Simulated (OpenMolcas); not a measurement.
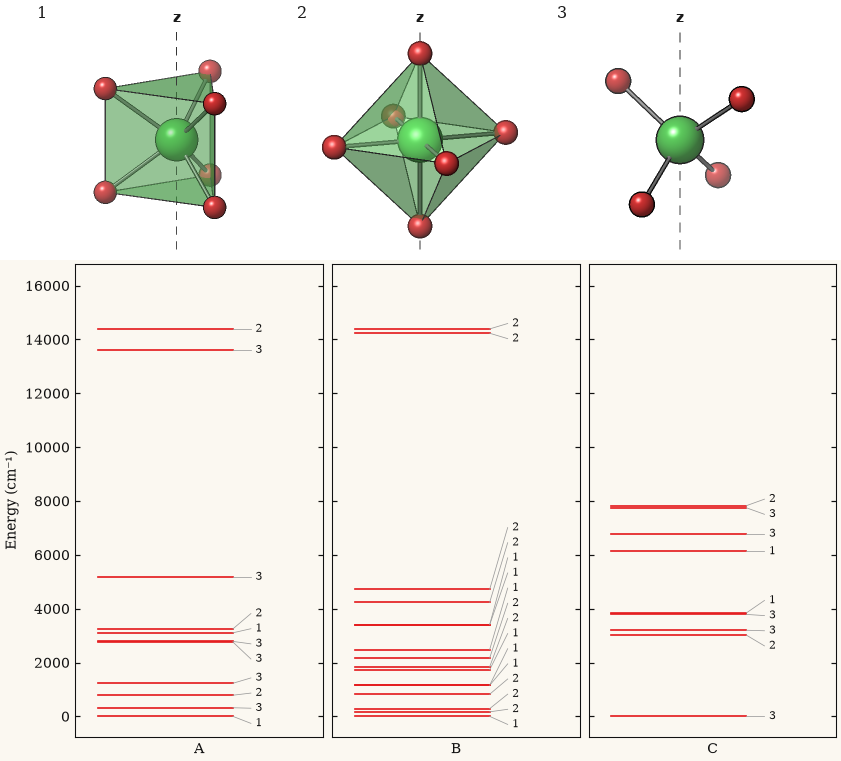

Ni²⁺ (3d⁸) among point charges in three arrangements (top) and its lowest levels in each (bottom, numbers are degeneracies). Computed with OpenMolcas: state-averaged SS-CASPT2, IPEA shift 0.25, imaginary shift 0.1 hartree, closed shells 3s 3p correlated, active space 8 electrons in the shell 3d, basis ANO-RCC-VDZP, DKH2 scalar Hamiltonian, spin-orbit coupling by RASSI with atomic mean-field integrals.

(1) 6 point charges of −1 e at 2.06 Å, arranged as: trigonal prism (D3h), axial distortion 1.08
(2) 6 point charges of −1.43 e at 1.95 Å, arranged as: octahedron (Oh)
(3) 4 point charges of −2 e at 1.82 Å, arranged as: tetrahedron (Td)

> Match the level schemes to the arrangements.

A is (3). The ground level is A₁, non-degenerate, 100 % from states of spin multiplicity 3. The next level lies at 320 cm⁻¹ (T₁). B is (1). The ground level is A₁, non-degenerate, 100 % from states of spin multiplicity 3. The next level lies at 169 cm⁻¹ (E). C is (2). The ground level is T₂, 3-fold degenerate, 100 % from states of spin multiplicity 3. The next level lies at 3,020 cm⁻¹ (E).

Limits of the model: point charges lack covalency, field too small at true ligand charges.

Run times: 3 timed runs behind this took 2 to 2.4 s of wall time each, on one thread of Arm Neoverse V1 or Intel Xeon Platinum 8488C (Sapphire Rapids). Launch command: `OMP_NUM_THREADS=1 MOLCAS_MEM=1689 MOLCAS_PROJECT=a pymolcas a.inp > a.log`. The hosts were shared with other jobs, which can slow a run.
